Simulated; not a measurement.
# C$_{2}$H$_{4}$O$_{3}$Zr: molecular dynamics (part 1 of 2)

- system: C$_{2}$H$_{4}$O$_{3}$Zr, SMILES C#[C][Zr]([OH])([OH])[OH]
- method: RKS BLYP-d3bj/def2-SVP

The geometry comes from this level: PBE0-D4/def2-TZVP. Figures and captions count atoms from 1; the log counts them from 0 in places.

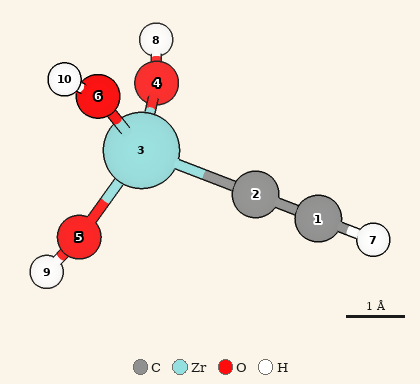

**Figure 1.** The structure as given in the input (ball-and-stick view, seen at a tilt; atoms are numbered from 1 in the order of the input). Sticks mark near contacts.

### Input
```yaml
crystal:
  periodic: [false, false, false]
  atoms:
    - {symbol: C, position_ang: [1.281634, -2.176283, -1.414249]}
    - {symbol: C, position_ang: [0.743666, -1.262631, -0.820520]}
    - {symbol: Zr, position_ang: [-0.236415, 0.401529, 0.260948]}
    - {symbol: O, position_ang: [-0.960160, 1.602109, -1.045740]}
    - {symbol: O, position_ang: [-1.621666, -0.346746, 1.353562]}
    - {symbol: O, position_ang: [1.095859, 1.267873, 1.331984]}
    - {symbol: H, position_ang: [1.753925, -2.978397, -1.935493]}
    - {symbol: H, position_ang: [-1.171480, 2.379408, -1.553798]}
    - {symbol: H, position_ang: [-2.461172, -0.534994, 1.761933]}
    - {symbol: H, position_ang: [1.575818, 1.648122, 2.061383]}
basis:
  gaussian: {orbitals: def2-SVP}
hamiltonian: {xc: {name: BLYP}, dispersion: d3bj}
md: {timestep: 1 fs, n_steps: 50, ensemble: nve, temperature: 1500, initial_velocities: maxwell_boltzmann, seed: 438}
```

Launch command:
```bash
dft run in.yaml --threads 4 --pin off --events-out ev --progress --plain --max-ram 11315MiB
```

### What the program printed
```
Functional definition: BLYP
  name "BLYP"
  cite "Becke, Phys. Rev. A 38, 3098 (1988) doi:10.1103/PhysRevA.38.3098"
  cite "Lee, Yang & Parr, Phys. Rev. B 37, 785 (1988) doi:10.1103/PhysRevB.37.785"
  parameter beta = 0.0042
  parameter a = 0.04918
  parameter b = 0.132
  parameter c = 0.2533
  parameter d = 0.349
  exchange = b88_x(beta = beta)
  correlation = lyp_c(a = a, b = b, c = c, d = d)
1255 factors; their error is unknown
mean field evaluation 1: about -9530.1077 eV, gradient 1.1e2 eV
mean field evaluation 2: about -9292.3713 eV, gradient 3.2e2 eV
mean field evaluation 4: about -9553.4082 eV, gradient 2.9e1 eV
mean field evaluation 8: about -9555.6266 eV, gradient 2.2e-1 eV
mean field evaluation 16: about -9555.5952 eV, gradient 2.5e-4 eV
mean field -9555.59518426 eV, -351.1616460066 hartree, gradient 8.0e-5 eV, S^2 0.000000; 0 other end points of the search recorded, 0 dependent functions left out
the calculation of the forces begins
reference -9555.59564713 eV, -351.1616630165 hartree; 26, 26 occupied and 95, 95 virtual orbitals, 1255 factors
md step     0: t =     0.00 fs  T =  1500.0 K  F+E_penalty+E_count = -9556.02263687 eV  E_kin = 1.551120 eV  conserved = -9554.47151689 eV  (29 SCF iters)
these checks for a lower state are left out or cut short: starts, cluster_reference, orbital_swaps, neighbouring_geometries, increment
1255 factors; their error is unknown
mean field -9555.49131784 eV, -351.1578289859 hartree, gradient 1.3e-5 eV, S^2 0.000000; 0 other end points of the search recorded, 0 dependent functions left out
the calculation of the forces begins
reference -9555.49178201 eV, -351.1578460438 hartree; 26, 26 occupied and 95, 95 virtual orbitals, 1255 factors
md step     1: t =     1.00 fs  T =  1417.7 K  F+E_penalty+E_count = -9555.91686057 eV  E_kin = 1.466042 eV  conserved = -9554.45081860 eV  (32 SCF iters, 3 dispersion substeps)
[... from here on the SCF iterations and repeated set-up lines of each step are left out, up to the last step ...]
md step     2: t =     2.00 fs  T =  1187.9 K  F+E_penalty+E_count = -9555.65992091 eV  E_kin = 1.228429 eV  conserved = -9554.43149240 eV  (33 SCF iters, 3 dispersion substeps)
md step     3: t =     3.00 fs  T =  1083.5 K  F+E_penalty+E_count = -9555.54686914 eV  E_kin = 1.120408 eV  conserved = -9554.42646087 eV  (33 SCF iters, 3 dispersion substeps)
md step     4: t =     4.00 fs  T =  1186.4 K  F+E_penalty+E_count = -9555.66167580 eV  E_kin = 1.226808 eV  conserved = -9554.43486815 eV  (32 SCF iters, 3 dispersion substeps)
md step     5: t =     5.00 fs  T =  1365.0 K  F+E_penalty+E_count = -9555.86755693 eV  E_kin = 1.411532 eV  conserved = -9554.45602469 eV  (32 SCF iters, 3 dispersion substeps)
md step     6: t =     6.00 fs  T =  1335.9 K  F+E_penalty+E_count = -9555.85106050 eV  E_kin = 1.381427 eV  conserved = -9554.46963362 eV  (33 SCF iters, 3 dispersion substeps)
md step     7: t =     7.00 fs  T =  1054.0 K  F+E_penalty+E_count = -9555.51099336 eV  E_kin = 1.089879 eV  conserved = -9554.42111427 eV  (32 SCF iters, 3 dispersion substeps)
md step     8: t =     8.00 fs  T =  1011.0 K  F+E_penalty+E_count = -9555.47710167 eV  E_kin = 1.045452 eV  conserved = -9554.43164978 eV  (33 SCF iters, 3 dispersion substeps)
md step     9: t =     9.00 fs  T =  1138.2 K  F+E_penalty+E_count = -9555.64413953 eV  E_kin = 1.177039 eV  conserved = -9554.46710047 eV  (33 SCF iters, 3 dispersion substeps)
md step    10: t =    10.00 fs  T =  1018.3 K  F+E_penalty+E_count = -9555.50106251 eV  E_kin = 1.053041 eV  conserved = -9554.44802108 eV  (33 SCF iters, 3 dispersion substeps)
md step    11: t =    11.00 fs  T =   786.4 K  F+E_penalty+E_count = -9555.24440193 eV  E_kin = 0.813232 eV  conserved = -9554.43117005 eV  (34 SCF iters, 3 dispersion substeps)
md step    12: t =    12.00 fs  T =   681.4 K  F+E_penalty+E_count = -9555.13147197 eV  E_kin = 0.704594 eV  conserved = -9554.42687772 eV  (34 SCF iters, 3 dispersion substeps)
md step    13: t =    13.00 fs  T =   774.5 K  F+E_penalty+E_count = -9555.23445870 eV  E_kin = 0.800866 eV  conserved = -9554.43359319 eV  (33 SCF iters, 3 dispersion substeps)
md step    14: t =    14.00 fs  T =   961.4 K  F+E_penalty+E_count = -9555.44477573 eV  E_kin = 0.994190 eV  conserved = -9554.45058537 eV  (32 SCF iters, 3 dispersion substeps)
md step    15: t =    15.00 fs  T =  1005.8 K  F+E_penalty+E_count = -9555.50623970 eV  E_kin = 1.040031 eV  conserved = -9554.46620846 eV  (33 SCF iters, 3 dispersion substeps)
md step    16: t =    16.00 fs  T =   801.0 K  F+E_penalty+E_count = -9555.26222125 eV  E_kin = 0.828327 eV  conserved = -9554.43389466 eV  (33 SCF iters, 3 dispersion substeps)
md step    17: t =    17.00 fs  T =   737.6 K  F+E_penalty+E_count = -9555.18502644 eV  E_kin = 0.762704 eV  conserved = -9554.42232278 eV  (32 SCF iters, 3 dispersion substeps)
md step    18: t =    18.00 fs  T =   908.0 K  F+E_penalty+E_count = -9555.40163749 eV  E_kin = 0.938949 eV  conserved = -9554.46268877 eV  (33 SCF iters, 3 dispersion substeps)
md step    19: t =    19.00 fs  T =   904.8 K  F+E_penalty+E_count = -9555.38639722 eV  E_kin = 0.935604 eV  conserved = -9554.45079329 eV  (33 SCF iters, 3 dispersion substeps)
md step    20: t =    20.00 fs  T =   756.6 K  F+E_penalty+E_count = -9555.21724187 eV  E_kin = 0.782412 eV  conserved = -9554.43482978 eV  (32 SCF iters, 3 dispersion substeps)
md step    21: t =    21.00 fs  T =   673.5 K  F+E_penalty+E_count = -9555.12636827 eV  E_kin = 0.696471 eV  conserved = -9554.42989730 eV  (33 SCF iters, 3 dispersion substeps)
md step    22: t =    22.00 fs  T =   737.8 K  F+E_penalty+E_count = -9555.19661910 eV  E_kin = 0.762928 eV  conserved = -9554.43369118 eV  (34 SCF iters, 3 dispersion substeps)
md step    23: t =    23.00 fs  T =   895.5 K  F+E_penalty+E_count = -9555.37004381 eV  E_kin = 0.926030 eV  conserved = -9554.44401366 eV  (34 SCF iters, 3 dispersion substeps)
md step    24: t =    24.00 fs  T =   991.0 K  F+E_penalty+E_count = -9555.48446993 eV  E_kin = 1.024776 eV  conserved = -9554.45969429 eV  (32 SCF iters, 3 dispersion substeps)
md step    25: t =    25.00 fs  T =   861.9 K  F+E_penalty+E_count = -9555.34326568 eV  E_kin = 0.891275 eV  conserved = -9554.45199095 eV  (34 SCF iters, 3 dispersion substeps)
md step    26: t =    26.00 fs  T =   714.0 K  F+E_penalty+E_count = -9555.15235725 eV  E_kin = 0.738358 eV  conserved = -9554.41399968 eV  (33 SCF iters, 3 dispersion substeps)
md step    27: t =    27.00 fs  T =   856.7 K  F+E_penalty+E_count = -9555.34023494 eV  E_kin = 0.885855 eV  conserved = -9554.45437996 eV  (32 SCF iters, 3 dispersion substeps)
md step    28: t =    28.00 fs  T =   952.7 K  F+E_penalty+E_count = -9555.44202191 eV  E_kin = 0.985170 eV  conserved = -9554.45685234 eV  (33 SCF iters, 3 dispersion substeps)
md step    29: t =    29.00 fs  T =   852.9 K  F+E_penalty+E_count = -9555.32156729 eV  E_kin = 0.881984 eV  conserved = -9554.43958372 eV  (34 SCF iters, 3 dispersion substeps)
md step    30: t =    30.00 fs  T =   742.8 K  F+E_penalty+E_count = -9555.20116376 eV  E_kin = 0.768064 eV  conserved = -9554.43309965 eV  (33 SCF iters, 3 dispersion substeps)
md step    31: t =    31.00 fs  T =   730.0 K  F+E_penalty+E_count = -9555.18896956 eV  E_kin = 0.754889 eV  conserved = -9554.43408048 eV  (33 SCF iters, 3 dispersion substeps)
md step    32: t =    32.00 fs  T =   811.2 K  F+E_penalty+E_count = -9555.27689087 eV  E_kin = 0.838850 eV  conserved = -9554.43804110 eV  (34 SCF iters, 3 dispersion substeps)
md step    33: t =    33.00 fs  T =   915.9 K  F+E_penalty+E_count = -9555.39719349 eV  E_kin = 0.947151 eV  conserved = -9554.45004231 eV  (34 SCF iters, 3 dispersion substeps)
md step    34: t =    34.00 fs  T =   882.2 K  F+E_penalty+E_count = -9555.37399967 eV  E_kin = 0.912255 eV  conserved = -9554.46174513 eV  (33 SCF iters, 3 dispersion substeps)
md step    35: t =    35.00 fs  T =   686.3 K  F+E_penalty+E_count = -9555.13364689 eV  E_kin = 0.709658 eV  conserved = -9554.42398884 eV  (33 SCF iters, 3 dispersion substeps)
md step    36: t =    36.00 fs  T =   693.5 K  F+E_penalty+E_count = -9555.15348711 eV  E_kin = 0.717116 eV  conserved = -9554.43637067 eV  (32 SCF iters, 3 dispersion substeps)
md step    37: t =    37.00 fs  T =   816.5 K  F+E_penalty+E_count = -9555.30544048 eV  E_kin = 0.844320 eV  conserved = -9554.46112018 eV  (33 SCF iters, 3 dispersion substeps)
md step    38: t =    38.00 fs  T =   751.3 K  F+E_penalty+E_count = -9555.22225919 eV  E_kin = 0.776870 eV  conserved = -9554.44538947 eV  (33 SCF iters, 3 dispersion substeps)
md step    39: t =    39.00 fs  T =   610.8 K  F+E_penalty+E_count = -9555.06754233 eV  E_kin = 0.631618 eV  conserved = -9554.43592437 eV  (32 SCF iters, 3 dispersion substeps)
md step    40: t =    40.00 fs  T =   538.3 K  F+E_penalty+E_count = -9554.99049396 eV  E_kin = 0.556633 eV  conserved = -9554.43386141 eV  (34 SCF iters, 3 dispersion substeps)
md step    41: t =    41.00 fs  T =   579.5 K  F+E_penalty+E_count = -9555.03286908 eV  E_kin = 0.599301 eV  conserved = -9554.43356849 eV  (34 SCF iters, 3 dispersion substeps)
md step    42: t =    42.00 fs  T =   720.6 K  F+E_penalty+E_count = -9555.18876318 eV  E_kin = 0.745121 eV  conserved = -9554.44364174 eV  (35 SCF iters, 3 dispersion substeps)
md step    43: t =    43.00 fs  T =   805.5 K  F+E_penalty+E_count = -9555.29668851 eV  E_kin = 0.832926 eV  conserved = -9554.46376275 eV  (32 SCF iters, 3 dispersion substeps)
md step    44: t =    44.00 fs  T =   681.7 K  F+E_penalty+E_count = -9555.14025424 eV  E_kin = 0.704889 eV  conserved = -9554.43536508 eV  (33 SCF iters, 3 dispersion substeps)
md step    45: t =    45.00 fs  T =   677.6 K  F+E_penalty+E_count = -9555.12435479 eV  E_kin = 0.700668 eV  conserved = -9554.42368677 eV  (32 SCF iters, 3 dispersion substeps)
md step    46: t =    46.00 fs  T =   877.6 K  F+E_penalty+E_count = -9555.37068669 eV  E_kin = 0.907491 eV  conserved = -9554.46319605 eV  (33 SCF iters, 3 dispersion substeps)
md step    47: t =    47.00 fs  T =   899.5 K  F+E_penalty+E_count = -9555.37943968 eV  E_kin = 0.930131 eV  conserved = -9554.44930908 eV  (32 SCF iters, 3 dispersion substeps)
md step    48: t =    48.00 fs  T =   794.9 K  F+E_penalty+E_count = -9555.25885402 eV  E_kin = 0.821968 eV  conserved = -9554.43688591 eV  (31 SCF iters, 3 dispersion substeps)
md step    49: t =    49.00 fs  T =   735.9 K  F+E_penalty+E_count = -9555.19572622 eV  E_kin = 0.760932 eV  conserved = -9554.43479447 eV  (32 SCF iters, 3 dispersion substeps)
these checks for a lower state are left out or cut short: starts, cluster_reference, orbital_swaps, neighbouring_geometries, increment
1255 factors; their error is unknown
mean field -9554.79924833 eV, -351.1323959007 hartree, gradient 2.3e-5 eV, S^2 0.000000; 0 other end points of the search recorded, 0 dependent functions left out
the calculation of the forces begins
reference -9554.79970316 eV, -351.1324126152 hartree; 26, 26 occupied and 95, 95 virtual orbitals, 1255 factors
1255 factors; their error is unknown
mean field evaluation 416: about -9554.7992 eV, gradient 2.3e-5 eV
mean field -9554.79924833 eV, -351.1323959007 hartree, gradient 2.3e-5 eV, S^2 0.000000; 1 other end points of the search recorded, 0 dependent functions left out
the calculation of the forces begins
reference -9554.79970316 eV, -351.1324126152 hartree; 26, 26 occupied and 95, 95 virtual orbitals, 1255 factors
md step    50: t =    50.00 fs  T =   778.4 K  F+E_penalty+E_count = -9555.23906283 eV  E_kin = 0.804895 eV  conserved = -9554.43416763 eV  (33 SCF iters, 3 dispersion substeps)
```

Timing: a run of the calculation behind this (10 atoms in its input) took 67 s on 4 threads of Arm Neoverse V2. The host was shared, so the time is rough. The program was a development build.
